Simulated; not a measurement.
# Be (P6_3/mmc) as a conductor: channels at the Fermi level, part 2 of 3

Aim: how many channels does Be (P6_3/mmc) offer at the Fermi level, and how does that depend on direction?

unnamed code; plane-wave DFT, PBE, PAW files; ballistic transport by layer matching (Landauer), zero bias.

So far, lead conductance per cell (G₀): step 3 (current along the normal of (001)) 0.190.

### 5. Current along the normal of (110)

System of this step: Be. The structure is hexagonal, space group P6_3/mmc (No. 194). Conventional cell: a = 2.287 Å, b = 2.287 Å, c = 3.583 Å, α = 90.00°, β = 90.00°, γ = 120.00°. Nearest to Be lie 12 Be at 2.23 to 2.29 Å. built on the (1 1 0) plane.

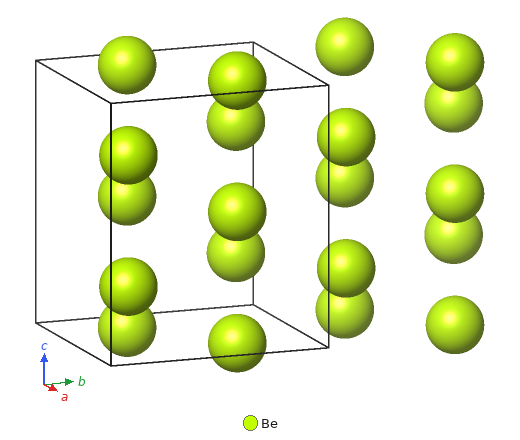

The cell of this step (beryllium green). 1×2×1 cells are drawn. Some periodic images of atoms are drawn too.

input.yaml

```yaml
crystal:
  lattice:
    - [3.5833, 0.0, 0.0]
    - [0.0, 3.9605073766, 0.0]
    - [0.0, 0.0, 4.5732]
  atoms:
    - { symbol: Be, position: [0.25, 0.3333333333, 0.0] }
    - { symbol: Be, position: [0.75, 0.6666666667, 0.0] }
    - { symbol: Be, position: [0.75, 0.1666666667, 0.25] }
    - { symbol: Be, position: [0.25, 0.8333333333, 0.25] }
    - { symbol: Be, position: [0.25, 0.3333333333, 0.5] }
    - { symbol: Be, position: [0.75, 0.6666666667, 0.5] }
    - { symbol: Be, position: [0.75, 0.1666666667, 0.75] }
    - { symbol: Be, position: [0.25, 0.8333333333, 0.75] }
hamiltonian:
  xc: pbe
scf:
  occupations: { method: fermi_dirac, width: 0.05 }
kpoints:
  mp_grid: { grid: [11, 10, 9] }
output:
  transmission:
    leads: [[0, 0]]
    kmesh: [24, 22]
    e_range: [-0.27, 0.27]
    de: 0.036
```

The run is started by

```
> dft run input.yaml --threads 4 --pin off --max-ram 15360MiB --backend cpu --events-out ev --progress --plain --runs-dir out
```

Numbers of over 12 decimals in the logs are rounded to 6 here.

Log:

```text
[...]
Crystal: 8 atoms, lattice volume = 64.901 Å³
Basis set: ecut = 420 eV, 1265 PW (Γ)
Bands: 16, of which v1, the nominal top of the filled ones, is band 8 counted from 1 (7 counted from 0)
Symmetry: 32 space group operations
[...]
k-points: 180 of 990
[...]
SCF iter   1: F=—  HF=-742.090428 eV  |F-HF|=—  |Δ(HF+E_count)|=         —  Δρ=1.08e-3  dr2=5.13e-4  ethr=1.77e-3  ⟨swp⟩=5.8  Hψ=15723  notcnv=0  defer=64
[...]
SCF iter   6: F=-742.090298 eV  HF=-742.090298 eV  |F-HF|=9.09e-13  |Δ(HF+E_count)|=  7.32e-11  Δρ=6.97e-8  dr2=2.49e-12  ethr=1.00e-12  ⟨swp⟩=3.5  Hψ=10316  notcnv=0
SCF 1 converged in 6 iterations: F = -742.090298 eV  dr2 = 2.49e-12
[...]
transmission: 96 of 936 steps passed
transmission: 192 of 936 steps passed
[...]
transmission: 936 of 936 steps passed
SCF converged after 6 iterations
Free energy (F): -742.090298 eV
[...]
Internal energy: -742.083541 eV  (E = F + TS)
E sigma→0 (E₀):  -742.086920 eV
Entropy (-TS):   -0.006757 eV (-0.845 meV/atom)
Fermi energy:    7.979463 eV
[...]
--- Band table (eV; the first three rows and the last of 180) ---
  k-point 0: bands = [... 4 lower, 3.5825, 4.7580, 8.6738, 8.6738, 8.9963, 9.7076, 9.7076, 10.3150, ... 4 higher]
  k-point 1: bands = [... 4 lower, 3.6679, 4.8214, 8.1205, 8.3679, 8.9500, 9.0170, 9.0838, 11.2052, ... 4 higher]
  k-point 2: bands = [... 4 lower, 4.5894, 5.0101, 7.2413, 7.4919, 7.7167, 9.0764, 9.3157, 11.8038, ... 4 higher]
  k-point 179: bands = [... 4 lower, 2.0765, 2.0765, 2.6270, 2.6270, 13.0764, 13.0764, 13.8317, 13.8317, ... 4 higher]
--- Transmission ---
  basis      : 119 plane waves across, 6 finite elements along
  points     : 156, standing for a mesh of 24 x 22
[...]
crystal 0  : Be8, at the sites [0, 0], period 4.5732 Å: whole cells are its period
[...]
filled         : 66.1 meV over the level at which it is neutral
    channels       : 8.106061e-1 a spin
[...]
slowest decay  : 0.0213 /Å at (0.4583, 0.0455)
```

The job ended after 48 s (4 threads of AMD EPYC 9R45, shared host; peak memory 0.54 GiB; 2.9 min of CPU time).

This step gave:

- free energy: -742.0903 eV
- energy at zero smearing: -742.0869 eV
- Fermi energy: 7.979 eV
- cell area: 14.19 Å²
- ballistic conductance of the lead: 4.27e14 S/m²
- estimated errors of the lead's conductance: 0, 12.3, 1.9 % (band edges, k-mesh, distance from neutral)
- lead conductance per cell: 0.7829 G₀

Per spin. Table of open channels, zone mean, lead by energy, zero at the Fermi level:

| energy (eV) | open channels, zone mean, lead |
| --- | --- |
| -0.270 | 0.848 |
| -0.234 | 0.852 |
| -0.198 | 0.837 |
| -0.162 | 0.818 |
| -0.126 | 0.780 |
| -0.090 | 0.765 |
| -0.054 | 0.75 |
| -0.018 | 0.780 |
| 0.018 | 0.811 |
| 0.054 | 0.795 |
| 0.090 | 0.780 |
| 0.126 | 0.780 |
| 0.162 | 0.780 |
| 0.198 | 0.765 |
| 0.234 | 0.758 |
| 0.270 | 0.754 |

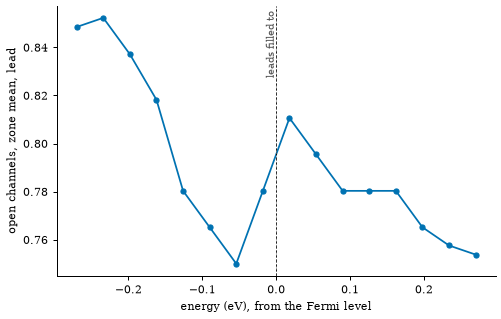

Open channels, zone mean, lead, plotted against energy.

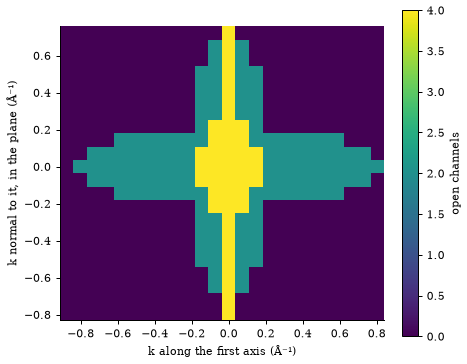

Open channels over k1 and k2. At -0.0180 eV from the Fermi level (the log's summary may quote the solved energy on the other side of it).

K parallel (0, 0); listed up to 1.5 Å⁻¹. Im kz of the slowest decaying states against energy, zero at the Fermi level:

| energy (eV) | decay 1 (Å⁻¹) | decay 2 (Å⁻¹) | decay 3 (Å⁻¹) |
| --- | --- | --- | --- |
| -0.270 | 1.01 | 1.02 | 1.37 |
| -0.234 | 1.00 | 1.01 | 1.37 |
| -0.198 | 0.988 | 1.01 | 1.37 |
| -0.162 | 0.976 | 1.00 | 1.36 |
| -0.126 | 0.964 | 0.996 | 1.36 |
| -0.090 | 0.952 | 0.991 | 1.36 |
| -0.054 | 0.939 | 0.986 | 1.35 |
| -0.018 | 0.926 | 0.981 | 1.35 |
| 0.018 | 0.912 | 0.976 | 1.35 |
| 0.054 | 0.899 | 0.971 | 1.34 |
| 0.090 | 0.885 | 0.966 | 1.34 |
| 0.126 | 0.870 | 0.961 | 1.34 |
| 0.162 | 0.855 | 0.956 | 1.33 |
| 0.198 | 0.840 | 0.951 | 1.33 |
| 0.234 | 0.825 | 0.946 | 1.32 |
| 0.270 | 0.808 | 0.940 | 1.32 |

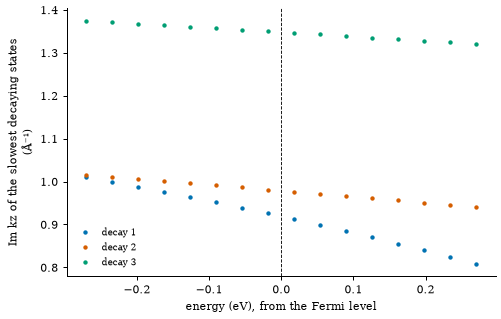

Im kz of the slowest decaying states against energy.

The ballistic conductance of the lead is 4.3e14 S/m², 7.9 % over the 4.0e14 S/m² of the last finished run, within the error estimates, leads' steps apart, of 13 and 12 %.

### 6. Current along the normal of (101)

System of this step: Be. The structure is hexagonal, space group P6_3/mmc (No. 194). The conventional cell has a = 2.287 Å, b = 2.287 Å, c = 3.583 Å, α = 90.00°, β = 90.00°, γ = 120.00°. Nearest to Be lie 12 Be at 2.23 to 2.29 Å. built on the (1 0 1) plane.

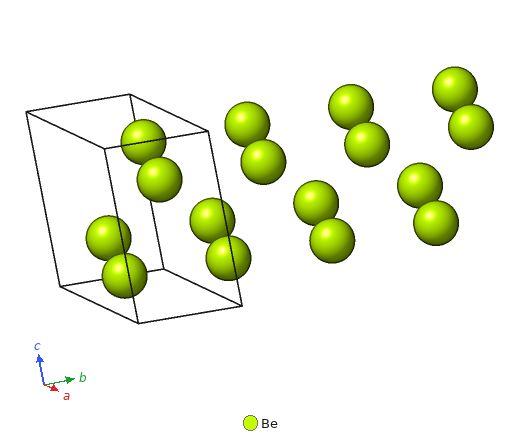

The cell of this step (beryllium green). 1×4×1 cells are drawn.

input.yaml

```yaml
crystal:
  lattice:
    - [4.2507150516, 0.0, 0.0]
    - [0.6150188258, 2.2023377134, 0.0]
    - [-1.8450564775, 0.5152454419, 3.4663968915]
  atoms:
    - { symbol: Be, position: [0.75, 0.125, 0.2083333333] }
    - { symbol: Be, position: [0.25, 0.375, 0.2916666667] }
    - { symbol: Be, position: [0.75, 0.625, 0.7083333333] }
    - { symbol: Be, position: [0.25, 0.875, 0.7916666667] }
hamiltonian:
  xc: pbe
scf:
  occupations: { method: fermi_dirac, width: 0.05 }
kpoints:
  mp_grid: { grid: [18, 18, 11] }
output:
  transmission:
    leads: [[0, 0]]
    kmesh: [38, 38]
    e_range: [-0.27, 0.27]
    de: 0.036
```

Log:

```text
Warning: crystal.symmetry: narrowed to the stabiliser of the k-point mesh — unitary ops 16 → 8; excluded 8 operations that carry a point of the 18×18×11 mesh (shift [0, 0, 0]) off the mesh (the run samples exactly the mesh kpoints.mp_grid names, as under crystal.symmetry.detect: false, and its converged state has the mesh's symmetry, not the crystal's; ε∞, the Born charges and the force constants of a linear response (`dielectric:` by the response, `phonons.method: dfpt`) are averaged over those of the crystal's operations that the state keeps within a tolerance, where `mesh_tensors`, `unaveraged_element` or `gamma_mean_max_change_ev_ang2` stands beside them; [rest of the remark cut]
[...]
Crystal: 4 atoms, lattice volume = 32.451 Å³
Basis set: ecut = 420 eV, 627 PW (Γ)
Bands: 8, of which v1, the nominal top of the filled ones, is band 4 counted from 1 (3 counted from 0)
Symmetry: 8 space group operations
k-points: 946 of 3564
[...]
SCF iter   1: F=—  HF=-371.047334 eV  |F-HF|=—  |Δ(HF+E_count)|=         —  Δρ=1.08e-3  dr2=2.57e-4  ethr=1.77e-3  ⟨swp⟩=5.8  Hψ=55690  notcnv=0
[...]
SCF iter   6: F=-371.047286 eV  HF=-371.047286 eV  |F-HF|=1.61e-11  |Δ(HF+E_count)|=  1.72e-11  Δρ=1.85e-7  dr2=2.29e-11  ethr=1.26e-12  ⟨swp⟩=1.0  Hψ=21737  notcnv=0
SCF 1 converged in 6 iterations: F = -371.047286 eV  dr2 = 2.29e-11
[...]
transmission: 195 of 1905 steps passed
transmission: 385 of 1905 steps passed
[...]
transmission: 1905 of 1905 steps passed
SCF converged after 6 iterations
Free energy (F): -371.047286 eV
[...]
Internal energy: -371.044894 eV  (E = F + TS)
E sigma→0 (E₀):  -371.046090 eV
Entropy (-TS):   -0.002392 eV (-0.598 meV/atom)
Fermi energy:    7.951793 eV
[...]
--- Band table (eV; the first three rows and the last of 946) ---
[...]
--- Transmission ---
  basis      : 79 plane waves across, 5 finite elements along
  points     : 381, standing for a mesh of 38 x 38
[...]
crystal 0  : Be4, at the sites [0, 0], period 3.4664 Å: whole cells are its period
[...]
filled         : 60.1 meV over the level at which it is neutral
    channels       : 4.626039e-1 a spin
[...]
slowest decay  : 0.0095 /Å at (0.3421, 0.0000)
```

The job ended after 39 s (4 threads; peak memory 0.59 GiB).

Numbers from this step:

```
free energy                                : -371.0473 eV
energy at zero smearing                    : -371.0461 eV
Fermi energy                               : 7.952 eV
cell area                                  : 9.362 Å²
ballistic conductance of the lead          : 3.89e14 S/m²
estimated errors of the lead's conductance : 0, 6.2, 5.7 % (band edges, k-mesh, distance from neutral)
lead conductance per cell                  : 0.4699 G₀
```

Per spin. Open channels, zone mean, lead against energy, zero at the Fermi level:

| energy (eV) | open channels, zone mean, lead |
| --- | --- |
| -0.270 | 0.537 |
| -0.234 | 0.521 |
| -0.198 | 0.535 |
| -0.162 | 0.526 |
| -0.126 | 0.532 |
| -0.090 | 0.514 |
| -0.054 | 0.5 |
| -0.018 | 0.478 |
| 0.018 | 0.463 |
| 0.054 | 0.454 |
| 0.090 | 0.446 |
| 0.126 | 0.449 |
| 0.162 | 0.440 |
| 0.198 | 0.431 |
| 0.234 | 0.420 |
| 0.270 | 0.431 |

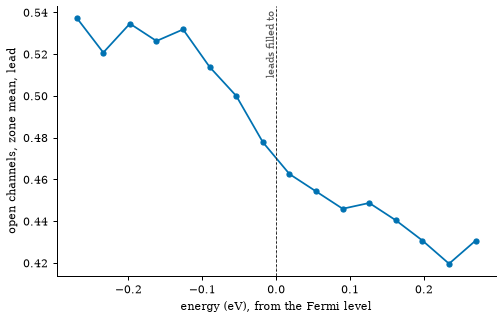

Open channels, zone mean, lead against energy.

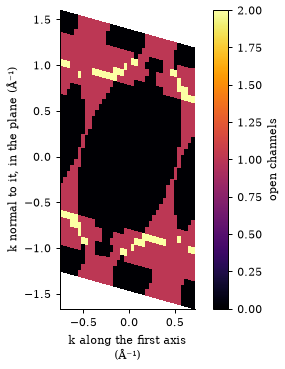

Open channels over k1 and k2. At -0.0180 eV from the Fermi level (the log's summary may quote the solved energy on the other side of it).

K parallel (0, 0); listed up to 1.5 Å⁻¹. Im kz of the slowest decaying states against energy, zero at the Fermi level:

| energy (eV) | decay 1 (Å⁻¹) | decay 2 (Å⁻¹) | decay 3 (Å⁻¹) |
| --- | --- | --- | --- |
| -0.270 | 0.210 | 0.379 | 0.421 |
| -0.234 | 0.208 | 0.376 | 0.416 |
| -0.198 | 0.207 | 0.373 | 0.411 |
| -0.162 | 0.205 | 0.370 | 0.405 |
| -0.126 | 0.204 | 0.367 | 0.4 |
| -0.090 | 0.202 | 0.364 | 0.395 |
| -0.054 | 0.201 | 0.361 | 0.389 |
| -0.018 | 0.199 | 0.357 | 0.383 |
| 0.018 | 0.197 | 0.354 | 0.377 |
| 0.054 | 0.196 | 0.350 | 0.371 |
| 0.090 | 0.194 | 0.347 | 0.365 |
| 0.126 | 0.192 | 0.343 | 0.359 |
| 0.162 | 0.190 | 0.339 | 0.352 |
| 0.198 | 0.188 | 0.335 | 0.346 |
| 0.234 | 0.186 | 0.331 | 0.339 |
| 0.270 | 0.184 | 0.327 | 0.332 |

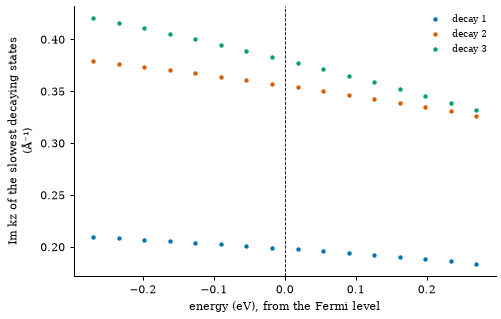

Im kz of the slowest decaying states, plotted against energy.

The ballistic conductance of the lead is 3.9e14 S/m², 9.0 % under the 4.3e14 S/m² of the last finished run, within the error estimates, leads' steps apart, of 12 and 6.2 %.

### 7. Sums over the Fermi surface

This step: plane-wave DFT, PBE, PAW files; ballistic transport by layer matching (Landauer), zero bias; Drude sums at 300 K from the states by energy.

This step gave:

```
neutral level                                   : 0.1002 eV from the run's Fermi level
DOS at the Fermi level                          : 0.1304 states/eV a cell
DOS at the Fermi level per atom                 : 0.06518 states/eV an atom
plasma energies                                 : 4.815, 6.111, 6.111 eV
r.m.s. Fermi speed                              : 1246514 m/s
resistivity × relaxation time, principal values : 1.31e-21, 1.31e-21, 2.11e-21 Ω m s
resistivity × relaxation time                   : 1.50e-21 Ω m s
```

Conductivity over relaxation time, 300 K, Cartesian axes of the cell (S/(m s)):

```
763164999999999967232                 -7353                 -3548
                -7353 763164999999999967232                 -1466
                -3548                 -1466 473808000000000000000
```

The density of states, thermal kernel of 300 K by energy, zero at the neutral level; read off at these points:

| energy (eV) | density of states, thermal kernel of 300 K (states/eV a cell) |
| --- | --- |
| -1.4 | 0.367 |
| -1.2 | 0.341 |
| -1.0 | 0.265 |
| -0.8 | 0.225 |
| -0.6 | 0.195 |
| -0.4 | 0.171 |
| -0.2 | 0.149 |
| 0.0 | 0.130 |
| 0.2 | 0.117 |
| 0.4 | 0.119 |
| 0.6 | 0.133 |
| 0.8 | 0.159 |
| 1.0 | 0.203 |
| 1.2 | 0.347 |
| 1.4 | 0.628 |

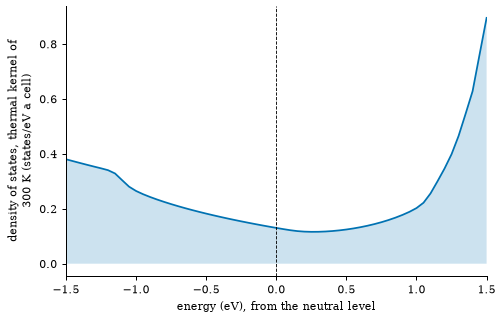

Density of states, thermal kernel of 300 K, plotted against energy.

The squared plasma energy by chemical potential, zero at the neutral level:

| chemical potential (eV) | xx = yy (eV²) | zz (eV²) |
| --- | --- | --- |
| -1.4 | 65.5 | 68.7 |
| -1.2 | 61.5 | 62.2 |
| -1.0 | 53.6 | 55.7 |
| -0.8 | 48.7 | 49.3 |
| -0.6 | 45.3 | 42.8 |
| -0.4 | 42.4 | 36.3 |
| -0.2 | 39.9 | 29.7 |
| 0.0 | 37.3 | 23.2 |
| 0.2 | 35.4 | 17.6 |
| 0.4 | 36.1 | 15.9 |
| 0.6 | 38.5 | 17.0 |
| 0.8 | 42.2 | 20.3 |
| 1.0 | 47.0 | 26.2 |
| 1.2 | 52.8 | 39.6 |
| 1.4 | 59.4 | 70.7 |

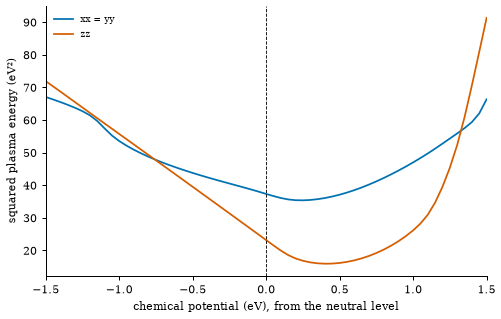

Squared plasma energy, plotted against chemical potential.

The last column is rho x lambda for a spherical Fermi surface alone. Sharvin, by row:

| run | G per area (S/m²) | 0.75 / (G per area) (Ω m²) |
| --- | --- | --- |
| hkl001 | 3.26e14 | 2.30e-15 |
| hkl100 | 3.96e14 | 1.89e-15 |
| hkl110 | 4.27e14 | 1.75e-15 |
| hkl101 | 3.89e14 | 1.93e-15 |

### 8. Transmission mesh of span 20 Å

This step: plane-wave DFT, PBE, PAW files; ballistic transport by layer matching (Landauer), zero bias.

System of this step: Be. It takes space group P6_3/mmc (No. 194, hexagonal). Conventional cell: a = 2.287 Å, b = 2.287 Å, c = 3.583 Å, α = 90.00°, β = 90.00°, γ = 120.00°. Nearest to Be lie 12 Be at 2.23 to 2.29 Å. built on the (0 0 1) plane.

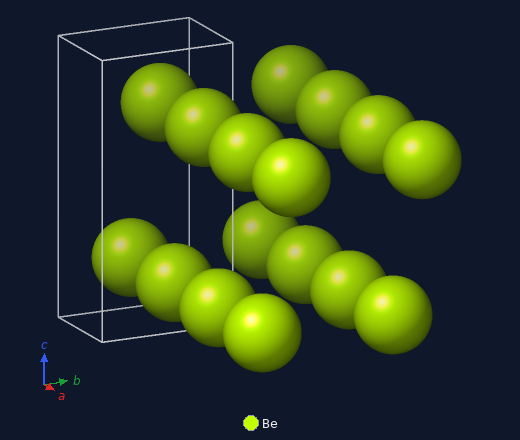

The cell of this step (beryllium green). 4×2×1 cells are drawn.

input.yaml

```yaml
crystal:
  lattice:
    - [2.2866, 0.0, 0.0]
    - [-1.1433, 1.9802536883, 0.0]
    - [0.0, 0.0, 3.5833]
  atoms:
    - { symbol: Be, position: [0.6666666667, 0.3333333333, 0.25] }
    - { symbol: Be, position: [0.3333333333, 0.6666666667, 0.75] }
hamiltonian:
  xc: pbe
scf:
  occupations: { method: fermi_dirac, width: 0.05 }
kpoints:
  mp_grid: { grid: [20, 20, 11] }
output:
  transmission:
    leads: [[0, 0]]
    kmesh: [12, 12]
    e_range: [-0.27, 0.27]
    de: 0.036
```

Log:

```text
[...]
Crystal: 2 atoms, lattice volume = 16.225 Å³
Basis set: ecut = 420 eV, 311 PW (Γ)
Bands: 6, of which v1, the nominal top of the filled ones, is band 2 counted from 1 (1 counted from 0)
Symmetry: 24 space group operations
[...]
k-points: 264 of 4400
[...]
SCF iter   1: F=—  HF=-185.524688 eV  |F-HF|=—  |Δ(HF+E_count)|=         —  Δρ=9.14e-4  dr2=8.92e-5  ethr=1.77e-3  ⟨swp⟩=5.5  Hψ=14292  notcnv=0
[...]
SCF iter   6: F=-185.524683 eV  HF=-185.524683 eV  |F-HF|=0.00e0  |Δ(HF+E_count)|=  2.42e-12  Δρ=2.31e-8  dr2=5.67e-14  ethr=1.00e-12  ⟨swp⟩=1.0  Hψ=3961  notcnv=0
SCF 1 converged in 6 iterations: F = -185.524683 eV  dr2 = 5.67e-14
[...]
transmission: 10 of 95 steps passed
transmission: 20 of 95 steps passed
[...]
transmission: 95 of 95 steps passed
SCF converged after 6 iterations
Free energy (F): -185.524683 eV
[...]
Internal energy: -185.523796 eV  (E = F + TS)
E sigma→0 (E₀):  -185.524239 eV
Entropy (-TS):   -0.000887 eV (-0.443 meV/atom)
Fermi energy:    7.810430 eV
[...]
--- Band table (eV; the first three rows and the last of 264) ---
[...]
--- Transmission ---
  basis      : 37 plane waves across, 5 finite elements along
  points     : 19, standing for a mesh of 12 x 12
[...]
crystal 0  : Be2, at the sites [0, 0], period 3.5833 Å: whole cells are its period
[...]
filled         : the energies don't show the level at which it is neutral, so that its conductances can be far off (widen output.transmission.e_range or lay more layers, and without a second SCF fill by fermi_dirac at their temperature on more k-points)
    channels       : 1.388889e-1 a spin
[...]
slowest decay  : 0.0407 /Å at (0.3333, 0.0000)
```

Wall time 0.63 s (4 threads); peak memory 0.35 GiB.

The run finished with changed settings (output.transmission.kmesh = [12, 12]); it serves as a test.

### 9. Transmission mesh of span 40 Å

This rung of the mesh ladder takes 22×22 points.

input.yaml: that of step 8 with these lines changed.

```diff
@@ -17,3 +17,3 @@
     leads: [[0, 0]]
-    kmesh: [12, 12]
+    kmesh: [22, 22]
     e_range: [-0.27, 0.27]
```

Log:

```text
[...]
Crystal: 2 atoms, lattice volume = 16.225 Å³
Basis set: ecut = 420 eV, 311 PW (Γ)
Bands: 6, of which v1, the nominal top of the filled ones, is band 2 counted from 1 (1 counted from 0)
Symmetry: 24 space group operations
[...]
k-points: 264 of 4400
[...]
SCF iter   1: F=—  HF=-185.524688 eV  |F-HF|=—  |Δ(HF+E_count)|=         —  Δρ=9.14e-4  dr2=8.92e-5  ethr=1.77e-3  ⟨swp⟩=5.5  Hψ=14292  notcnv=0
[...]
SCF iter   6: F=-185.524683 eV  HF=-185.524683 eV  |F-HF|=0.00e0  |Δ(HF+E_count)|=  2.42e-12  Δρ=2.31e-8  dr2=5.67e-14  ethr=1.00e-12  ⟨swp⟩=1.0  Hψ=3961  notcnv=0
SCF 1 converged in 6 iterations: F = -185.524683 eV  dr2 = 5.67e-14
[...]
transmission: 30 of 260 steps passed
transmission: 55 of 260 steps passed
[...]
transmission: 260 of 260 steps passed
SCF converged after 6 iterations
Free energy (F): -185.524683 eV
[...]
Internal energy: -185.523796 eV  (E = F + TS)
E sigma→0 (E₀):  -185.524239 eV
Entropy (-TS):   -0.000887 eV (-0.443 meV/atom)
Fermi energy:    7.810430 eV
[...]
--- Band table (eV; the first three rows and the last of 264) ---
[...]
--- Transmission ---
  basis      : 37 plane waves across, 5 finite elements along
  points     : 52, standing for a mesh of 22 x 22
[...]
crystal 0  : Be2, at the sites [0, 0], period 3.5833 Å: whole cells are its period
[...]
channels       : 1.859504e-1 a spin
[...]
slowest decay  : 0.0342 /Å at (0.3636, 0.0000)
```

It took 1.2 s on 4 threads; peak memory 0.35 GiB; 4 s of CPU time.

The run finished with changed settings (output.transmission.kmesh = [22, 22]); it serves as a test.

[end of part 2 of 3]

[Logs are printed without paths, hosts, clocks, repeated set-up lines and the standing remarks that a program may print on its own settings, such as how far it seeks lower states.]

[Hosts, paths, dates, database ids (printed as entryN), source tags and the programs' standing remarks are cut or masked in the printed files.]
